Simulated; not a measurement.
# WS₂ and WSe₂ side by side

WS₂ and WSe₂ in single layers of one structure, both computed with RPBE and spin–orbit coupling. They differ in one element alone, S and Se, which stand in one column of the periodic table. Each panel has its zero at its own valence-band top.

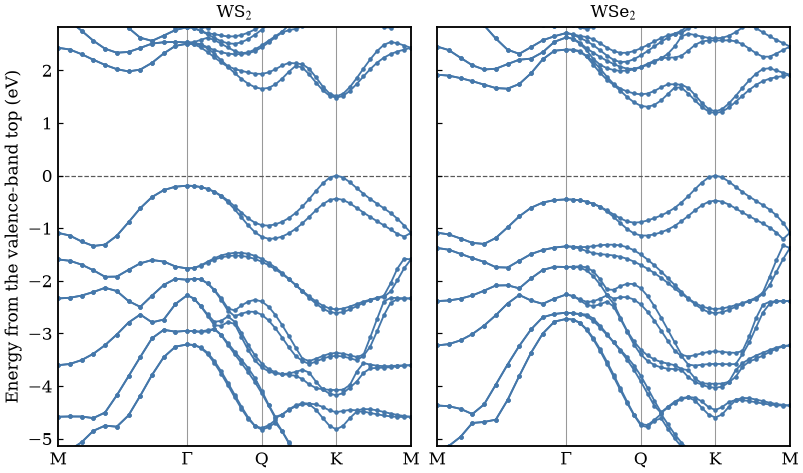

| compound | a (Å) | gap on the path (eV) | kind | valence top | conduction bottom |
| --- | --- | --- | --- | --- | --- |
| WS₂ | 3.21 | 1.48 | direct | K | K |
| WSe₂ | 3.35 | 1.19 | direct | K | K |

From WS₂ to WSe₂ the gap falls, from 1.48 to 1.19 eV. Both gaps are direct on this path. Spin–orbit coupling is included.

Run times and hardware (RPBE, spin-orbit, 3 atoms, k-mesh 12×12×1, cutoff 420 eV), on shared hosts:

| run | formula | hardware | wall time |
| --- | --- | --- | --- |
| SCF, fields at the nuclei and bands | WS2 | 4 threads of Arm Neoverse N1 | 46 s |
| SCF and bands | WSe2 | 4 threads of Intel Xeon at 2.50GHz (Skylake/Cascade Lake) | 77 s |
